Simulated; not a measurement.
# Neighbours in Sn, shell by shell

Sn (space group Fd3̄m, No. 227), a = 6.657 Å. Cell and atoms were relaxed with PBE.

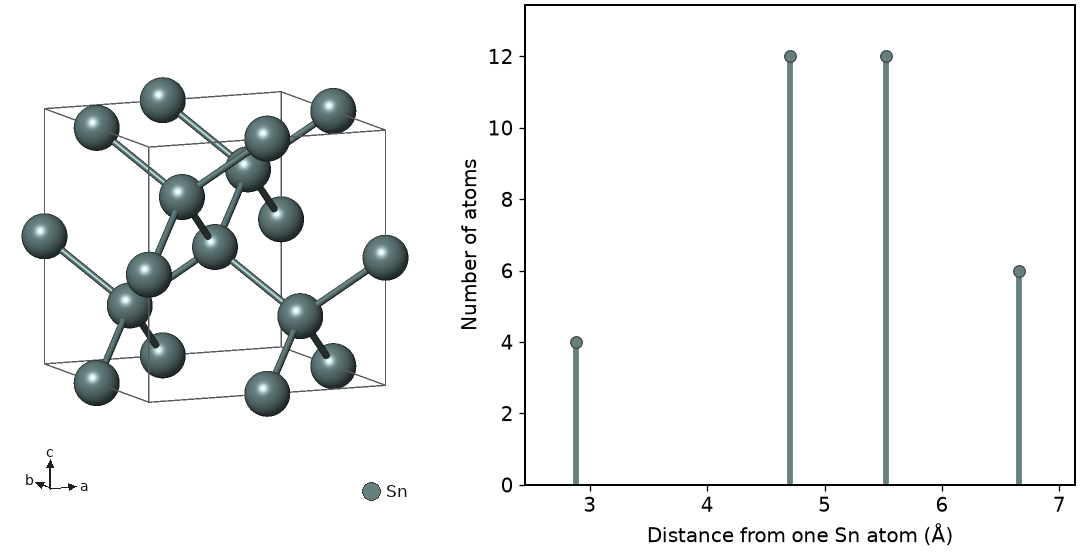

Counting outward from one Sn, the atoms come in shells: 4 Sn at 2.88 Å, 12 Sn at 4.71 Å, 12 Sn at 5.52 Å and 6 Sn at 6.66 Å. Four nearest neighbours, twelve at 1.63 and twelve at 1.91 times their distance mark the diamond lattice. These are the distances at which a pair distribution function of the crystal peaks.

| distance (Å) | element | atoms |
| --- | --- | --- |
| 2.883 | Sn | 4 |
| 4.707 | Sn | 12 |
| 5.520 | Sn | 12 |
| 6.657 | Sn | 6 |

The run (cell relaxation, PBE, Sn, 2 atoms, k-mesh 10×10×10, cutoff 420 eV) took 13 s on 2 threads of Arm Neoverse V2, shared host.
